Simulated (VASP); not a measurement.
# Lattice of YPd3 across functionals and dispersion corrections, part 2 of 3

Which functional gives the lattice of YPd3 as experiment finds it, and is a dearer one worth its cost? The start is a cell from a database of measured crystal structures.

VASP 6.6.1, plane waves and PAW; the level of theory is named at each step.

Still holding for the runs below: This run has no spin polarisation. Its electron count is odd, so without a moment it is a metal by construction. The k-mesh is coarse for a metal.

So far. Step 2 (Relaxation with PBEsol): It ends with forces that vanish by symmetry and a pressure of 0.00 GPa. The volume lies -1.2 % from that of the database's start, which holds the thermal and zero-point expansion of its experiment. The conventional cell has a = 4.056 Å.

## (3) Relaxation with LDA

This step: LDA; plane waves and PAW (Y_sv, Pd) (VASP 6.6.1).

LDA, the lowest rung, knows the local density alone.

Contents of INCAR:

```
SYSTEM = YPd3
PREC = Accurate
ENCUT = 520
EDIFF = 1E-06
NELM = 100
ISMEAR = -1
SIGMA = 0.05
LREAL = .FALSE.
ALGO = Normal
GGA = CA
NBANDS = 26
LASPH = .TRUE.
LORBIT = 11
LWAVE = .FALSE.
LCHARG = .FALSE.
KPAR = 2
IBRION = 2
NSW = 60
ISIF = 3
EDIFFG = -0.01
```

Contents of POSCAR:

```
YPd3
1.0
    4.0730000000      0.0000000000      0.0000000000
    0.0000000000      4.0730000000      0.0000000000
    0.0000000000      0.0000000000      4.0730000000
Y Pd
1 3
Direct
    0.0000000000      0.0000000000      0.0000000000
    0.0000000000      0.5000000000      0.5000000000
    0.5000000000      0.0000000000      0.5000000000
    0.5000000000      0.5000000000      0.0000000000
```

Contents of KPOINTS:

```
Automatic mesh
0
Gamma
6 6 6
0 0 0
```

The projector-augmented-wave data sets are Y_sv and Pd (PBE family, release 64).

Launch:

```console
$ mpirun -np 2 vasp_std
```

Output:

```text
[banner, memory and clock lines left out]
running    2 mpi-ranks, on    1 nodes
 distrk:  each k-point on    1 cores,    2 groups
 distr:  one band on    1 cores,    1 groups

 POSCAR found type information on POSCAR Y Pd
 POSCAR found :  2 types and       4 ions
 [... a notice as in an earlier step ...]

 LDA part: xc-table for (Slater(with rela. corr.)+CA(PZ))
 , standard interpolation
 POSCAR, INCAR and KPOINTS ok, starting setup
 FFT: planning ... GRIDC
 FFT: planning ... GRID_SOFT
 FFT: planning ... GRID
 WAVECAR not read
 entering main loop
       N       E                     dE             d eps       ncg     rms          rms(c)
DAV:   1     0.253179030359E+03    0.25318E+03   -0.21314E+04  1040   0.156E+03
DAV:   2    -0.207502428999E+02   -0.27393E+03   -0.26507E+03  1128   0.356E+02
DAV:   3    -0.311981704798E+02   -0.10448E+02   -0.10266E+02  1368   0.611E+01
DAV:   4    -0.314676657171E+02   -0.26950E+00   -0.26853E+00  1320   0.850E+00
DAV:   5    -0.314741361023E+02   -0.64704E-02   -0.64674E-02  1262   0.114E+00    0.426E+01
DAV:   6    -0.304206580057E+02    0.10535E+01   -0.69327E+00  1050   0.174E+01    0.187E+01
DAV:   7    -0.302159739902E+02    0.20468E+00   -0.28697E+00  1220   0.106E+01    0.161E+01
DAV:   8    -0.300433866618E+02    0.17259E+00   -0.10137E+00  1246   0.670E+00    0.277E+00
DAV:   9    -0.300337269160E+02    0.96597E-02   -0.80028E-02  1090   0.187E+00    0.157E+00
DAV:  10    -0.300331411337E+02    0.58578E-03   -0.43424E-03  1296   0.413E-01    0.161E-01
DAV:  11    -0.300331993491E+02   -0.58215E-04   -0.86142E-04  1130   0.194E-01    0.209E-01
DAV:  12    -0.300331078475E+02    0.91502E-04   -0.31037E-04  1074   0.107E-01    0.142E-02
DAV:  13    -0.300331089039E+02   -0.10564E-05   -0.12520E-05  1180   0.220E-02    0.319E-02
DAV:  14    -0.300331087205E+02    0.18343E-06   -0.96922E-07   704   0.587E-03
   1 F= -.30033109E+02 E0= -.30020380E+02  d E =-.300331E+02
 curvature:   0.00 expect dE= 0.000E+00 dE for cont linesearch  0.000E+00
 trial: gam= 0.00000 g(F)=  0.000E+00 g(S)=  0.211E+00 ort = 0.000E+00 (trialstep = 0.100E+01)
 search vector abs. value=  0.211E+00
 bond charge predicted
       N       E                     dE             d eps       ncg     rms          rms(c)
DAV:   1    -0.344542768389E+02   -0.44212E+01   -0.74483E+01  1064   0.646E+01    0.256E+01
DAV:   2    -0.311246320816E+02    0.33296E+01   -0.34397E+01  1166   0.387E+01    0.120E+01
DAV:   3    -0.300572967698E+02    0.10673E+01   -0.29423E+00  1152   0.128E+01    0.301E+00
DAV:   4    -0.299776269963E+02    0.79670E-01   -0.11349E+00  1306   0.478E+00    0.455E+00
DAV:   5    -0.299755971039E+02    0.20299E-02   -0.84827E-02  1166   0.154E+00    0.261E+00
DAV:   6    -0.299925643688E+02   -0.16967E-01   -0.11491E-02  1260   0.640E-01    0.763E-01
DAV:   7    -0.299976418472E+02   -0.50775E-02   -0.16194E-02  1500   0.552E-01    0.315E-01
DAV:   8    -0.299977967231E+02   -0.15488E-03   -0.97374E-04  1516   0.190E-01    0.137E-01
DAV:   9    -0.299980197350E+02   -0.22301E-03   -0.41625E-04  1456   0.837E-02    0.850E-02
DAV:  10    -0.299980169608E+02    0.27743E-05   -0.23193E-05  1060   0.335E-02    0.165E-02
DAV:  11    -0.299980158971E+02    0.10637E-05   -0.64811E-06  1130   0.150E-02    0.693E-03
DAV:  12    -0.299980158550E+02    0.42121E-07   -0.49466E-07   562   0.485E-03
   2 F= -.29998016E+02 E0= -.29985163E+02  d E =0.350929E-01
 trial-energy change:    0.035093  1 .order    0.045904   -0.210829    0.302638
 step:   0.4418(harm=  0.4106)  dis= 0.00000  next Energy=   -30.080608 (dE=-0.475E-01)
 bond charge predicted
       N       E                     dE             d eps       ncg     rms          rms(c)
DAV:   1    -0.313326795274E+02   -0.13347E+01   -0.21576E+01  1040   0.369E+01    0.112E+01
DAV:   2    -0.303382529116E+02    0.99443E+00   -0.80472E+00  1198   0.192E+01    0.520E+00
DAV:   3    -0.301049871362E+02    0.23327E+00   -0.86779E-01  1184   0.616E+00    0.195E+00
DAV:   4    -0.300760084586E+02    0.28979E-01   -0.46065E-01  1388   0.343E+00    0.165E+00
DAV:   5    -0.300746063541E+02    0.14021E-02   -0.26292E-02  1160   0.116E+00    0.119E+00
DAV:   6    -0.300816941017E+02   -0.70877E-02   -0.88758E-03  1236   0.556E-01    0.382E-01
DAV:   7    -0.300813471994E+02    0.34690E-03   -0.27177E-03  1468   0.315E-01    0.952E-02
DAV:   8    -0.300815730976E+02   -0.22590E-03   -0.86302E-04  1518   0.127E-01    0.157E-01
DAV:   9    -0.300815463823E+02    0.26715E-04   -0.84220E-05  1156   0.610E-02    0.370E-02
DAV:  10    -0.300815464746E+02   -0.92258E-07   -0.92000E-06  1238   0.117E-02
   3 F= -.30081546E+02 E0= -.30068602E+02  d E =-.484378E-01
 curvature:  -0.20 expect dE=-0.981E-05 dE for cont linesearch -0.981E-05
 trial: gam=-0.01485 g(F)=  0.478E-63 g(S)=  0.479E-04 ort = 0.318E-02 (trialstep = 0.888E+00)
 search vector abs. value=  0.110E-07
 reached required accuracy - stopping structural energy minimisation
```

It took 20 s on 2 MPI ranks of Intel Xeon 6975P-C (Granite Rapids), shared host; peak memory 0.34 GiB.

OUTCAR, selected parts (step 3):

```text
The static configuration has the point symmetry O_h .

 Found     20 irreducible k-points:

   NELECT =      41.0000    total number of electrons

 E-fermi :   8.0337

 k-point     1 :       0.0000    0.0000    0.0000
  band No.  band energies     occupation
    ...
     16       7.0375      2.00000
     17       7.5880      1.99973
     18       8.0607      0.73680
     19       8.0607      0.73680
     20       8.0607      0.73680
     21      11.7392      0.00000
     22      11.7392      0.00000
     23      11.7392      0.00000
     24      11.9194      0.00000
     25      11.9194      0.00000
    ...

 k-point     2 :       0.1667    0.0000    0.0000
  band No.  band energies     occupation
    ...
     16       7.0518      2.00000
     17       7.3980      1.99999
     18       7.4983      1.99996
     19       7.4983      1.99996
     20       8.0612      0.73166
     21       9.9180      0.00000
     22      11.5237      0.00000
     23      11.5237      0.00000
     24      11.7163      0.00000
     25      12.7160      0.00000
    ...

  Total       -0.0363983     -0.0363983     -0.0363983      0.0000000      0.0000000     -0.0000000
  in kB       -0.8972502     -0.8972502     -0.8972502      0.0000000      0.0000000     -0.0000000
  external PRESSURE =      -0.8972502 kB  Pullay stress =       0.0000000 kB

  energy-cutoff  :      520.00
  volume of cell :       64.99
      direct lattice vectors                 reciprocal lattice vectors
     4.020617605  0.000000000 -0.000000000     0.248718008  0.000000000 -0.000000000
    -0.000000000  4.020617605 -0.000000000     0.000000000  0.248718008  0.000000000
     0.000000000 -0.000000000  4.020617605     0.000000000  0.000000000  0.248718008

 POSITION                                       TOTAL-FORCE (eV/Angst)
 -----------------------------------------------------------------------------------
      0.00000      0.00000      0.00000         0.000000      0.000000      0.000000
     -0.00000      2.01031      2.01031        -0.000000      0.000000      0.000000
      2.01031     -0.00000      2.01031         0.000000     -0.000000      0.000000
      2.01031      2.01031     -0.00000         0.000000      0.000000      0.000000
 -----------------------------------------------------------------------------------
    total drift:                                0.000000      0.000000     -0.000000

  FREE ENERGIE OF THE ION-ELECTRON SYSTEM (eV)
  ---------------------------------------------------
  free  energy   TOTEN  =       -30.0815464746 eV

  energy  without entropy=      -30.0556572466  energy(sigma->0) =      -30.06860186

 total charge
# of ion       s       p       d       f       tot
--------------------------------------------------
    1        2.287   6.487   1.185   0.100  10.059
    2        0.511   0.430   8.599   0.000   9.540
    3        0.511   0.430   8.599   0.000   9.540
    4        0.511   0.430   8.599   0.000   9.540
--------------------------------------------------
tot          3.821   7.777  26.981   0.100  38.678

[... 8 parts as in an earlier step ...]

[... 5 further parts left out ...]
```

CONTCAR:

```
YPd3
   1.00000000000000
     4.0206176045037809    0.0000000000000000   -0.0000000000000000
    -0.0000000000000000    4.0206176045037809   -0.0000000000000000
     0.0000000000000000   -0.0000000000000000    4.0206176045037809
  Y               Pd
     1     3
Direct
     0.0000000000000000    0.0000000000000000    0.0000000000000000
     0.0000000000000000    0.5000000000000000    0.5000000000000000
     0.5000000000000000    0.0000000000000000    0.5000000000000000
     0.5000000000000000    0.5000000000000000    0.0000000000000000
```

The PAW data sets were made with PBE, though LDA sets exist; this is a small mismatch.

Step by step:

```tsv
step	energy less that of the first step (eV)	largest force (eV/Å)	pressure (GPa)	volume (Å³)
1	0.0000	0.0000	-5.72	67.57
2	0.0351	0.0000	8.98	61.84
3	-0.0484	0.0000	-0.09	64.99
```

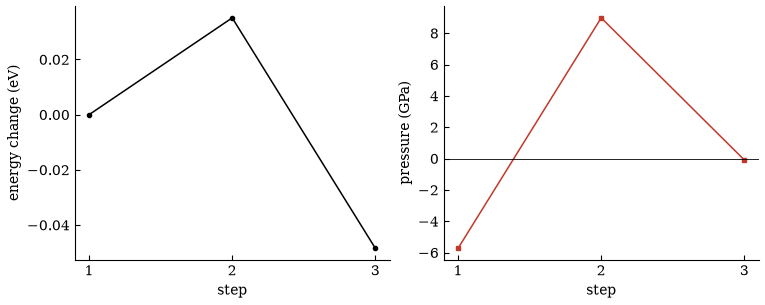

Energy and pressure along the relaxation.

```tsv
conventional cell, symmetrised	before	after	change
a (Å)	4.073	4.021	-1.3 %
b (Å)	4.073	4.021	-1.3 %
c (Å)	4.073	4.021	-1.3 %
volume (Å³/atom)	16.89	16.25	-3.8 %
```

The relaxed structure:

```xyz
4
Lattice="4.0206 0.0000 0.0000 0.0000 4.0206 0.0000 0.0000 0.0000 4.0206" Properties=species:S:1:pos:R:3 pbc="T T T"
Y     0.0000    0.0000    0.0000
Pd    0.0000    2.0103    2.0103
Pd    2.0103    0.0000    2.0103
Pd    2.0103    2.0103    0.0000
```

Numbers from this step:

```yaml
free_energy_toten: -30.08 eV
energy_at_zero_smearing: -30.07 eV
fermi_energy: 8.034 eV
pressure: -0.08973 GPa
scf_cycles_over_all_ionic_steps: 36
```

It ends at 16.25 Å³/atom, -3.8 % from the start, with -0.09 GPa left. The conventional cell has a = 4.021 Å.

## (4) Relaxation with PBE

This step: PBE; plane waves and PAW (Y_sv, Pd) (VASP 6.6.1).

PBE, the usual starting point, adds the gradient of the density.

Edit INCAR of step 3 so:

```diff
@@ -9,3 +9,3 @@
 ALGO = Normal
-GGA = CA
+GGA = PE
 NBANDS = 26
```

POSCAR is that of step 3.

KPOINTS is that of step 3.

Launch:

```console
$ mpirun -np 2 vasp_std
```

Output:

```text
[banner, memory and clock lines left out]
running    2 mpi-ranks, on    1 nodes
[...]
LDA part: xc-table for (Slater+PW92), standard interpolation
 POSCAR, INCAR and KPOINTS ok, starting setup
[...]
entering main loop
       N       E                     dE             d eps       ncg     rms          rms(c)
DAV:   1     0.257413202524E+03    0.25741E+03   -0.21404E+04  1040   0.156E+03
DAV:   2    -0.160133719240E+02   -0.27343E+03   -0.26449E+03  1136   0.356E+02
DAV:   3    -0.260431249246E+02   -0.10030E+02   -0.98225E+01  1386   0.604E+01
DAV:   4    -0.262888078223E+02   -0.24568E+00   -0.24500E+00  1296   0.816E+00
[...]
DAV:  11    -0.254559652430E+02   -0.41299E-04   -0.51954E-04  1154   0.155E-01    0.146E-01
DAV:  12    -0.254559422459E+02    0.22997E-04   -0.93574E-05  1082   0.574E-02    0.288E-02
DAV:  13    -0.254559420794E+02    0.16654E-06   -0.60889E-06  1174   0.145E-02
   1 F= -.25455942E+02 E0= -.25443696E+02  d E =-.254559E+02
[...]
DAV:   9    -0.254534303781E+02    0.45795E-05   -0.12738E-04  1106   0.543E-02    0.386E-02
DAV:  10    -0.254534299954E+02    0.38275E-06   -0.23627E-06   988   0.994E-03
   2 F= -.25453430E+02 E0= -.25442421E+02  d E =0.251208E-02
 trial-energy change:    0.002512  1 .order   -0.005336   -0.193926    0.183254
 step:   0.4830(harm=  0.5141)  dis= 0.00000  next Energy=   -25.501888 (dE=-0.459E-01)
[...]
N       E                     dE             d eps       ncg     rms          rms(c)
DAV:   1    -0.266152972914E+02   -0.11619E+01   -0.17044E+01  1048   0.312E+01    0.109E+01
DAV:   2    -0.259391175456E+02    0.67618E+00   -0.10409E+01  1216   0.206E+01    0.698E+00
DAV:   3    -0.255232896646E+02    0.41583E+00   -0.11388E+00  1172   0.741E+00    0.173E+00
DAV:   4    -0.255072607282E+02    0.16029E-01   -0.45901E-01  1304   0.318E+00    0.300E+00
[...]
DAV:   9    -0.255011334092E+02    0.16435E-04   -0.85522E-05  1338   0.515E-02    0.160E-01
DAV:  10    -0.255012119451E+02   -0.78536E-04   -0.11641E-04  1444   0.660E-02    0.386E-02
DAV:  11    -0.255012111127E+02    0.83240E-06   -0.92075E-06  1132   0.165E-02
   3 F= -.25501211E+02 E0= -.25489605E+02  d E =-.452690E-01
[...]
reached required accuracy - stopping structural energy minimisation
```

It took 24 s on 2 MPI ranks; peak memory 0.38 GiB; 46 s of CPU time.

OUTCAR, selected parts (step 4):

```text
  Total       -0.0014633     -0.0014633     -0.0014633      0.0000000      0.0000000      0.0000000
  in kB       -0.0333319     -0.0333319     -0.0333319      0.0000000      0.0000000      0.0000000
  external PRESSURE =      -0.0333319 kB  Pullay stress =       0.0000000 kB

 POSITION                                       TOTAL-FORCE (eV/Angst)
 -----------------------------------------------------------------------------------
      0.00000      0.00000      0.00000         0.000000      0.000000      0.000000
     -0.00000      2.06396      2.06396        -0.000000     -0.000000      0.000000
      2.06396     -0.00000      2.06396         0.000000      0.000000      0.000000
      2.06396      2.06396      0.00000         0.000000     -0.000000      0.000000
 -----------------------------------------------------------------------------------
    total drift:                                0.000000      0.000000     -0.000000

  FREE ENERGIE OF THE ION-ELECTRON SYSTEM (eV)
  ---------------------------------------------------
  free  energy   TOTEN  =       -25.5012111127 eV

  energy  without entropy=      -25.4779988920  energy(sigma->0) =      -25.48960500

[... 2 parts as in an earlier step ...]

[... 2 further parts left out ...]
[key lines of the parts left out:]
E-fermi :   7.4148
```

Step by step:

```tsv
step	energy less that of the first step (eV)	largest force (eV/Å)	pressure (GPa)	volume (Å³)
1	0.0000	0.0000	5.49	67.57
2	0.0025	0.0000	-4.78	73.39
3	-0.0453	0.0000	0.00	70.34
```

```tsv
conventional cell, symmetrised	before	after	change
a (Å)	4.073	4.128	+1.3 %
b (Å)	4.073	4.128	+1.3 %
c (Å)	4.073	4.128	+1.3 %
volume (Å³/atom)	16.89	17.58	+4.1 %
```

Final coordinates:

```xyz
4
Lattice="4.1279 0.0000 0.0000 0.0000 4.1279 0.0000 0.0000 0.0000 4.1279" Properties=species:S:1:pos:R:3 pbc="T T T"
Y     0.0000    0.0000    0.0000
Pd    0.0000    2.0640    2.0640
Pd    2.0640    0.0000    2.0640
Pd    2.0640    2.0640    0.0000
```

It ends at 17.58 Å³/atom, +4.1 % from the start, with 0.00 GPa left. The conventional cell has a = 4.128 Å.

## (5) Relaxation with r2SCAN

This step: r2SCAN; plane waves and PAW (Y_sv, Pd) (VASP 6.6.1).

r2SCAN adds the kinetic-energy density, costs more than a GGA and is run with LASPH.

Edit INCAR of step 4 so:

```diff
@@ -9,5 +9,5 @@
 ALGO = Normal
-GGA = PE
+METAGGA = R2SCAN
+LASPH = .TRUE.
 NBANDS = 26
-LASPH = .TRUE.
 LORBIT = 11
```

POSCAR is that of step 4.

KPOINTS is that of step 4.

Launch:

```console
$ mpirun -np 2 vasp_std
```

Output:

```text
[banner, memory and clock lines left out]
running    2 mpi-ranks, on    1 nodes
[...]
[... a notice as in an earlier step ...]

 LDA part: xc-table for (None), standard interpolation
 POSCAR, INCAR and KPOINTS ok, starting setup
[...]
entering main loop
       N       E                     dE             d eps       ncg     rms          rms(c)
DAV:   1     0.187598897000E+03    0.18760E+03   -0.21962E+04  1040   0.161E+03
DAV:   2    -0.944089187643E+02   -0.28201E+03   -0.27288E+03  1130   0.366E+02
DAV:   3    -0.105702023590E+03   -0.11293E+02   -0.11096E+02  1424   0.636E+01
DAV:   4    -0.106038285912E+03   -0.33626E+00   -0.33422E+00  1334   0.933E+00
[...]
DAV:  12    -0.926620166710E+02   -0.11160E-03   -0.59895E-04  1222   0.163E-01    0.337E-02
DAV:  13    -0.926620225062E+02   -0.58352E-05   -0.24804E-05  1340   0.281E-02    0.110E-02
DAV:  14    -0.926620230340E+02   -0.52789E-06   -0.89617E-06  1128   0.167E-02
   1 F= -.92662023E+02 E0= -.92652262E+02  d E =-.926620E+02
[...]
DAV:   9    -0.926577136499E+02   -0.59319E-05   -0.38259E-05  1278   0.308E-02    0.136E-02
DAV:  10    -0.926577136636E+02   -0.13705E-07   -0.25816E-06   978   0.101E-02
   2 F= -.92657714E+02 E0= -.92648663E+02  d E =0.430937E-02
 trial-energy change:    0.004309  1 .order    0.003045   -0.053818    0.059907
 step:   0.4567(harm=  0.4732)  dis= 0.00000  next Energy=   -92.674191 (dE=-0.122E-01)
[...]
N       E                     dE             d eps       ncg     rms          rms(c)
DAV:   1    -0.929986087840E+02   -0.34090E+00   -0.50519E+00  1040   0.177E+01    0.587E+00
DAV:   2    -0.927769549890E+02    0.22165E+00   -0.26489E+00  1226   0.109E+01    0.358E+00
DAV:   3    -0.926805060963E+02    0.96449E-01   -0.29234E-01  1196   0.367E+00    0.822E-01
DAV:   4    -0.926740191806E+02    0.64869E-02   -0.92782E-02  1370   0.151E+00    0.122E+00
[...]
DAV:   8    -0.926740944230E+02   -0.57287E-04   -0.56935E-05  1254   0.424E-02    0.818E-02
DAV:   9    -0.926741116886E+02   -0.17266E-04   -0.42948E-05  1496   0.256E-02    0.471E-03
DAV:  10    -0.926741115033E+02    0.18531E-06   -0.65310E-07   608   0.544E-03
   3 F= -.92674112E+02 E0= -.92664722E+02  d E =-.120885E-01
[...]
reached required accuracy - stopping structural energy minimisation
```

Wall time 75 s (2 MPI ranks); peak memory 0.39 GiB; 2.5 min of CPU time.

(Part 2 of 3 ends here.)

[Lines on the potential files, build, host, timing and source positions are cut from VASP's logs without a mark.]

[Logs are printed without paths, hosts, clocks, repeated set-up lines and the standing remarks that a program may print on its own settings, such as how far it seeks lower states.]

[Hosts, paths, dates, database ids (printed as entryN), source tags and the programs' standing remarks are cut or masked in the printed files.]

[A measured line is paired with the nearest computed mode of its activity, which favours agreement.]

[In band tables of VASP the shares of atoms and orbitals are scaled to a sum of 1 inside the atoms' spheres.]
